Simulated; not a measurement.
## Band-structure calculation of Bi2Se3 (part 1 of 2)

- system: Bi2Se3 (Pnma, 20 atoms in the cell)
- method: DFT LDA, scalar-relativistic, plane waves, PAW, no spin polarisation

The structure derives from an entry of the Crystallography Open Database. Figures and captions count atoms from 1; the log counts them from 0 in places.

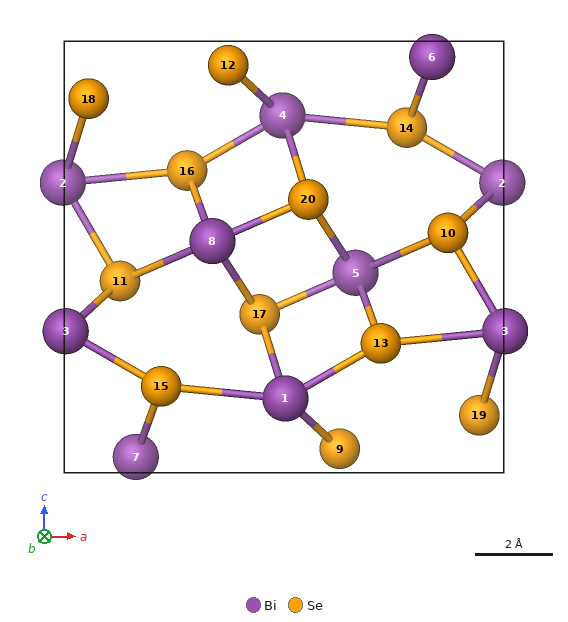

**Figure 1.** The input geometry (ball-and-stick view of the cell of the calculation, along the b axis; atoms are numbered from 1 in the order of the input).

### Input file
```yaml
crystal:
  lattice:
    - [11.5126067944, 0.0, 0.0]
    - [0.0, 4.0781649457, 0.0]
    - [0.0, 0.0, 11.3061271786]
  atoms:
    - { symbol: Bi, position: [0.5032436879, 0.25, 0.1721014264] }
    - { symbol: Bi, position: [0.9967563121, 0.75, 0.6721014264] }
    - { symbol: Bi, position: [0.0032436879, 0.25, 0.3278985736] }
    - { symbol: Bi, position: [0.4967563121, 0.75, 0.8278985736] }
    - { symbol: Bi, position: [0.6627634024, 0.75, 0.4633548381] }
    - { symbol: Bi, position: [0.8372365976, 0.25, 0.9633548381] }
    - { symbol: Bi, position: [0.1627634024, 0.75, 0.0366451619] }
    - { symbol: Bi, position: [0.3372365976, 0.25, 0.5366451619] }
    - { symbol: Se, position: [0.6268426425, 0.75, 0.0557192902] }
    - { symbol: Se, position: [0.8731573575, 0.25, 0.5557192902] }
    - { symbol: Se, position: [0.1268426425, 0.75, 0.4442807098] }
    - { symbol: Se, position: [0.3731573575, 0.25, 0.9442807098] }
    - { symbol: Se, position: [0.7205589719, 0.25, 0.2997422399] }
    - { symbol: Se, position: [0.7794410281, 0.75, 0.7997422399] }
    - { symbol: Se, position: [0.2205589719, 0.25, 0.2002577601] }
    - { symbol: Se, position: [0.2794410281, 0.75, 0.7002577601] }
    - { symbol: Se, position: [0.444530462, 0.75, 0.3668694101] }
    - { symbol: Se, position: [0.055469538, 0.25, 0.8668694101] }
    - { symbol: Se, position: [0.944530462, 0.75, 0.1331305899] }
    - { symbol: Se, position: [0.555469538, 0.25, 0.6331305899] }
basis:
  ecutwfc: 420
kpoints:
  mp_grid: { grid: [4, 8, 4] }
  band_path:
    path:
      - [[0.0, 0.0, 0.0], [0.5, 0.0, 0.0], [0.5, 0.5, 0.0], [0.0, 0.5, 0.0], [0.0, 0.0, 0.0], [0.0, 0.0, 0.5], [0.5, 0.0, 0.5], [0.5, 0.5, 0.5], [0.0, 0.5, 0.5], [0.0, 0.0, 0.5]]
      - [[0.5, 0.0, 0.0], [0.5, 0.0, 0.5]]
      - [[0.0, 0.5, 0.0], [0.0, 0.5, 0.5]]
      - [[0.5, 0.5, 0.0], [0.5, 0.5, 0.5]]
    npoints: 10
hamiltonian:
  xc: lda
scf:
  occupations: { method: gaussian, width: 0.02 }
  n_extra_bands: 50
output:
  forces: true
  stress: true
  eigenvalues: true
  populations: true
  dos: { projected: true, de: 0.02, nscf_kmesh: { grid: [6, 12, 6] } }
  bader: false
  write_density: true
  write_potential: true
  elf: true
  volumetric_format: npy
```

Run as:
```bash
dft run input.yaml --threads 8 --pin off --max-ram 22528MiB --backend cpu --events-out ev --progress --plain --runs-dir out
```

### The program's output
```
scf.n_extra_bands = 50 over 156 filled bands (N_el = 312.0): the run solves 206 bands
Engine: dft, x86_64-unknown-linux-gnu
Pseudopotentials: kind: paw
Pseudopotential: Bi, paw, valence charge 15, recommended cutoff 420 eV (normal), Bi.paw
Pseudopotential: Se, paw, valence charge 16, recommended cutoff 420 eV (normal), Se.paw
Functional definition: SPW92
  exchange = slater_x
  correlation = pw_c
Crystal: 20 atoms, lattice volume = 530.826 Å³
Basis set: ecut = 420 eV, 10367 PW (Γ)
Bands: 206, of which v1, the nominal top of the filled ones, is band 156 counted from 1 (155 counted from 0)
Symmetry: 8 space group operations
Space group: Pnma (ITA 62), of the structure as read, at distance tolerance 8.1e-5 Å
k-points: 45 of 128
Non-local potential: Bi, projectors of the file, l = 0: 2, l = 1: 2, l = 2: 2, l = 3: 2
Non-local potential: Se, projectors of the file, l = 0: 2, l = 1: 2, l = 2: 3, l = 3: 1
PAW form: soft (Blöchl's): semilocal exchange-correlation on the pseudo side does not see the compensation charge
PAW frozen core: Bi, regenerated for the run's functional, and the local potential with it (the file was generated under x = pbe(κ = 0.804, μ = 0.2195149727645171), c = pbe(β = 0.06672455060314922))
PAW frozen core: Se, regenerated for the run's functional, and the local potential with it (the file was generated under x = pbe(κ = 0.804, μ = 0.2195149727645171), c = pbe(β = 0.06672455060314922))
PAW one-centre angular grid: Bi, 590 points (default); XC on 64 Gauss nodes
PAW one-centre angular grid: Se, 590 points (default); XC on 64 Gauss nodes
Initial density: superposition of atomic densities (neutral atoms: chi_scale 0, normalization atom), corrected by the library's trained network
Initial wavefunctions: pseudopotential atomic-orbital guess
Functional: x = slater, c = lda
SCF iter   1: F=—  HF=-161293.014087 eV  |F-HF|=—  |Δ(HF+E_count)|=         —  Δρ=4.53e-3  dr2=7.97e-2  ethr=1.77e-3  ⟨swp⟩=6.0  Hψ=36769  notcnv=0  defer=876
preconditioner: auto → Resta (q_TF=auto, 2.497 Å⁻¹)  ε∞=3.3  [insulator: Δε(μ)=0.808 eV  Ē_g=11.278 eV  σ=0.020 eV  W_gap=1.00  n_scr=142 (ndim 8)  ℏωp=17.1 eV  f_vac=0.021  D(μ)=0.00/eV (n_scr^D=0)  ε∞_Penn≈3.3]
SCF iter   2: F=—  HF=-161292.991309 eV  |F-HF|=—  |Δ(HF+E_count)|=   2.28e-2  Δρ=2.47e-3  dr2=1.75e-2  ethr=2.55e-5  ⟨swp⟩=2.0  Hψ=10959  notcnv=0  defer=1956
SCF iter   3: F=—  HF=-161292.987492 eV  |F-HF|=—  |Δ(HF+E_count)|=   3.82e-3  Δρ=4.86e-4  dr2=1.45e-3  ethr=5.60e-6  ⟨swp⟩=2.0  Hψ=10091  notcnv=0  defer=1956
SCF iter   4: F=—  HF=-161292.987158 eV  |F-HF|=—  |Δ(HF+E_count)|=   3.34e-4  Δρ=1.34e-4  dr2=1.04e-4  ethr=4.64e-7  ⟨swp⟩=2.0  Hψ=14334  notcnv=0  defer=1956
SCF iter   5: F=—  HF=-161292.987153 eV  |F-HF|=—  |Δ(HF+E_count)|=   5.09e-6  Δρ=4.99e-5  dr2=3.78e-5  ethr=3.33e-8  ⟨swp⟩=2.0  Hψ=14334  notcnv=0  defer=1956
SCF iter   6: F=—  HF=-161292.987075 eV  |F-HF|=—  |Δ(HF+E_count)|=   7.85e-5  Δρ=1.49e-5  dr2=1.03e-6  ethr=1.21e-8  ⟨swp⟩=2.0  Hψ=12534  notcnv=0  defer=1956
SCF iter   7: F=—  HF=-161292.987075 eV  |F-HF|=—  |Δ(HF+E_count)|=   1.82e-7  Δρ=4.93e-6  dr2=1.45e-7  ethr=3.29e-10  ⟨swp⟩=2.0  Hψ=14334  notcnv=0  defer=1956
SCF iter   8: F=-161292.987075 eV  HF=-161292.987075 eV  |F-HF|=3.20e-10  |Δ(HF+E_count)|=   9.77e-8  Δρ=1.45e-6  dr2=1.58e-8  ethr=3.21e-11  ⟨swp⟩=18.3  Hψ=85398  notcnv=0
SCF 1 converged in 8 iterations: F = -161292.987075 eV  dr2 = 1.58e-8
  greatest PAW one-centre occupation: 1.000 electrons in one spin orbital (limit 2), on the Se atom at site 14 (counted from 0), in its partial waves of l = 2
```

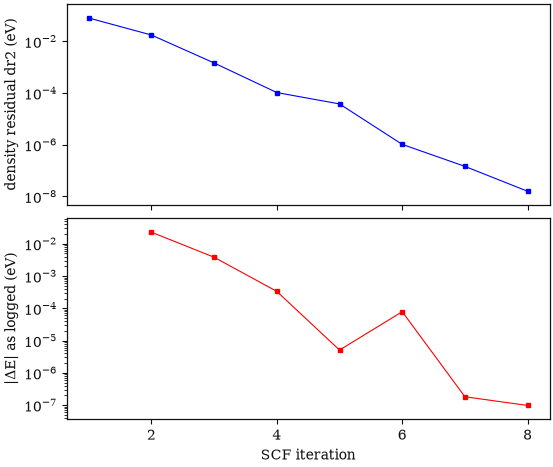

**Figure 2.** Convergence of the self-consistent field: density residual dr2 and size of the energy change against the SCF iteration. The residual falls at every step.

```
NSCF: frozen V_eff on 124 k-points
NSCF: frozen V_eff on 112 k-points
SCF converged after 8 iterations
Free energy (F): -161292.987075 eV
Harris-Foulkes:  -161292.987075 eV  (|F-HF|=3.20e-10)
Internal energy: -161292.987075 eV  (E = F + TS)
E sigma→0 (E₀):  -161292.987075 eV
Fermi energy:    9.759369 eV
--- Per-component energies (eV) ---
  E_band       = -5174.397321
  E_kinetic    = 3856.149419
  E_local      = -40206.724743  (includes V_loc(G=0)·N_el)
  E_nonlocal   = -2544.957192
  E_hartree    = 17911.414703
  E_xc         = -2458.606807
  E_vxc        = -2352.725181  (∫ρ·V_xc dr)
  E_paw        = -104742.841003  (= ΣΔE_a)
  E_vpaw       = 251.036764  (= ΣTr[D̂ρ^β])
  E_aug_tail   = -0.011430  (compensation charges beyond the density's cutoff)
  E_ewald      = -33133.979290
  E_core_change = 26.569269  (= ΣΔE_core)
  E_smearing   = -0.000000  (= −TS)
  E_closure    = 0.000000  (closes the sum)
  Σ components = -161292.987075   (vs F -161292.987075, Δ=0.00e0)
--- Forces (eV/Å), atoms counted from 1 ---
  atom   1  Bi    -0.00321870    -0.00000000     0.00071924
  atom   2  Bi     0.00321870     0.00000000     0.00071924
  atom   3  Bi    -0.00321870    -0.00000000    -0.00071924
  atom   4  Bi     0.00321870     0.00000000    -0.00071924
  atom   5  Bi     0.00211692     0.00000000     0.00348148
  atom   6  Bi    -0.00211692     0.00000000     0.00348148
  atom   7  Bi     0.00211692     0.00000000    -0.00348148
  atom   8  Bi    -0.00211692     0.00000000    -0.00348148
  atom   9  Se     0.00106739     0.00000000    -0.00092064
  atom  10  Se    -0.00106739     0.00000000    -0.00092064
  atom  11  Se     0.00106739     0.00000000     0.00092064
  atom  12  Se    -0.00106739     0.00000000     0.00092064
  atom  13  Se     0.00198061     0.00000000    -0.00172563
  atom  14  Se    -0.00198061     0.00000000    -0.00172563
  atom  15  Se     0.00198061     0.00000000     0.00172563
  atom  16  Se    -0.00198061     0.00000000     0.00172563
  atom  17  Se    -0.00136666     0.00000000     0.00043317
  atom  18  Se     0.00136666     0.00000000     0.00043317
  atom  19  Se    -0.00136666     0.00000000    -0.00043317
  atom  20  Se     0.00136666     0.00000000    -0.00043317
  max |Σ_I F_I| component: 9.76e-19 eV/Å
--- Stress (GPa, compression-positive) ---
        0.000009      -0.000000      -0.000000
       -0.000000      -0.000723       0.000000
       -0.000000       0.000000       0.004105
  P = ⅓ Tr σ = 0.0011 GPa (0.011 kbar)
--- Band table (eV; the first three rows and the last of 45) ---
  k-point 0: bands = ["-37.8254", "-37.8254", "-37.8253", "-37.8253", "-37.8179", "-37.8179", "-37.8178", "-37.8178", "-37.7957", "-37.7957", "-37.7956", "-37.7956", "-37.7783", "-37.7783", "-37.7783", "-37.7783", "-37.7768", "-37.7768", "-37.7768", "-37.7768", "-37.7721", "-37.7721", "-37.7720", "-37.7720", "-37.7666", "-37.7666", "-37.7665", "-37.7665", "-37.7623", "-37.7623", "-37.7623", "-37.7623", "-37.7608", "-37.7607", "-37.7607", "-37.7607", "-37.7560", "-37.7560", "-37.7560", "-37.7560",
      "-37.7549", "-37.7549", "-37.7549", "-37.7549", "-37.7513", "-37.7513", "-37.7513", "-37.7513", "-37.6987", "-37.6987", "-37.6987", "-37.6987", "-37.6936", "-37.6936", "-37.6932", "-37.6932", "-37.6789", "-37.6789", "-37.6788", "-37.6788", "-13.3161", "-13.3149", "-13.3102", "-13.3099", "-13.3069", "-13.3055", "-13.3017", "-13.3016", "-13.3015", "-13.3010", "-13.2987", "-13.2986", "-13.2849", "-13.2845", "-13.2837", "-13.2828", "-13.2805", "-13.2794", "-13.2792", "-13.2779",
      "-13.2767", "-13.2757", "-13.2753", "-13.2750", "-13.2730", "-13.2727", "-13.2724", "-13.2709", "-13.2681", "-13.2680", "-13.2645", "-13.2625", "-13.2563", "-13.2555", "-13.2534", "-13.2531", "-13.2519", "-13.2516", "-13.2498", "-13.2497", "-5.0834", "-4.5475", "-4.2443", "-4.1599", "-4.1302", "-3.7199", "-3.3611", "-3.2181", "-3.0868", "-2.6495", "-2.6476", "-2.6000", "-0.8579", "-0.8312", "-0.6176", "-0.4161", "-0.3831", "-0.0742", "0.5253", "1.2904",
      "4.4039", "5.0911", "5.3225", "5.3554", "6.0213", "6.0509", "6.0544", "6.1075", "6.4191", "6.6648", "6.8457", "6.9003", "6.9480", "6.9947", "7.1206", "7.1607", "7.2280", "7.5767", "7.6012", "7.6335", "7.7765", "7.9927", "8.0508", "8.2339", "8.2342", "8.3834", "8.4291", "8.6172", "8.6364", "8.6763", "8.6771", "8.7157", "8.9374", "9.0204", "9.2259", "9.2771", "10.1910", "10.7445", "10.7488", "11.0704",
      "11.2589", "11.2714", "11.4704", "11.5638", "11.6974", "11.7776", "12.0814", "12.0966", "12.2232", "12.3580", "12.4163", "12.4934", "12.5569", "12.7175", "12.9111", "12.9331", "13.6215", "13.9469", "13.9737", "14.0842", "14.4314", "14.4569", "15.3579", "15.5544", "15.5772", "15.9388", "15.9789", "16.7916", "16.9208", "16.9299", "17.0527", "17.0900", "17.2518", "17.3532", "17.5808", "17.6680", "17.7449", "17.8742", "17.9557", "18.0168",
      "18.2169", "18.5374", "18.5458", "18.6297", "18.7782", "18.8143"]
```

Cost: the LDA single point behind this (20 atoms in its input) needed 6 min of wall time on 8 threads of Intel Xeon at 2.5 GHz (Skylake/Cascade Lake), with a peak memory of 9.4 GiB. The host was shared, so the time is rough. The program was a development build.
